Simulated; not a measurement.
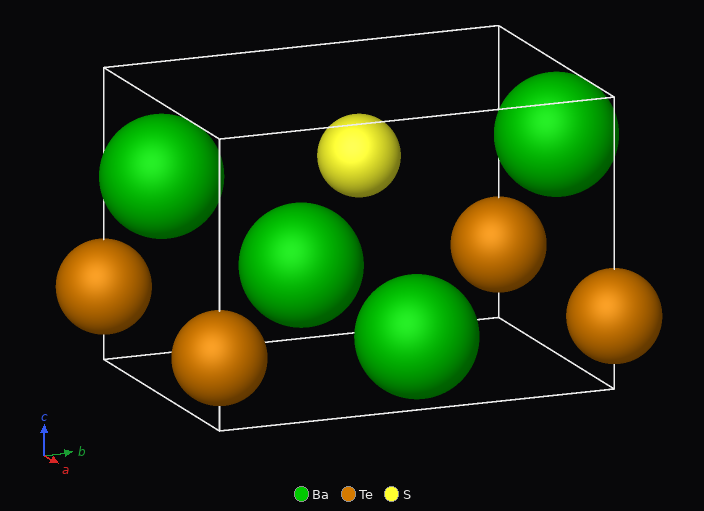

View slightly off an axis, drawn as a spheres-only model. The edges of the simulation cell are marked.

```
CELL_PARAMETERS angstrom
4.79422 0.00000 0.00000
0.00000 6.78903 0.00000
0.00000 0.00000 4.79691
ATOMIC_POSITIONS crystal
Ba 0.50000 0.00000 0.74991
Ba 0.00000 0.50000 0.25119
Te 0.00000 0.00000 0.24976
S 0.50000 0.50000 0.74913
```

Method: DFT PBE, scalar-relativistic, plane waves, PAW; cutoff 420 eV, k-grid 6×4×6, Gaussian smearing of 0.02 eV, no spin polarisation.

> List the Bader charges.

Ba +1.36 to +1.42 e; Te -1.33 e; S -1.45 e. The transfer is large, as in an ionic solid.

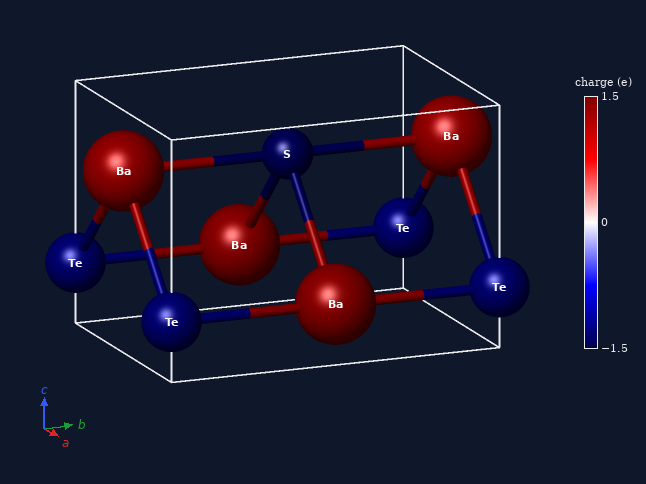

The atoms coloured by those charges.

It goes back to a structure type filled with these elements by a generator (whether the compound takes this form wasn't checked). Earlier steps of the study may have refined or changed the cell and positions. A calculation with the program used it as input.

Cost: the PBE single point behind this (4 atoms in its input) took 2.7 min of wall time on one thread of Arm Neoverse V1, with a peak memory of 0.71 GiB. The host was shared, so the time is rough. The program was a development build.
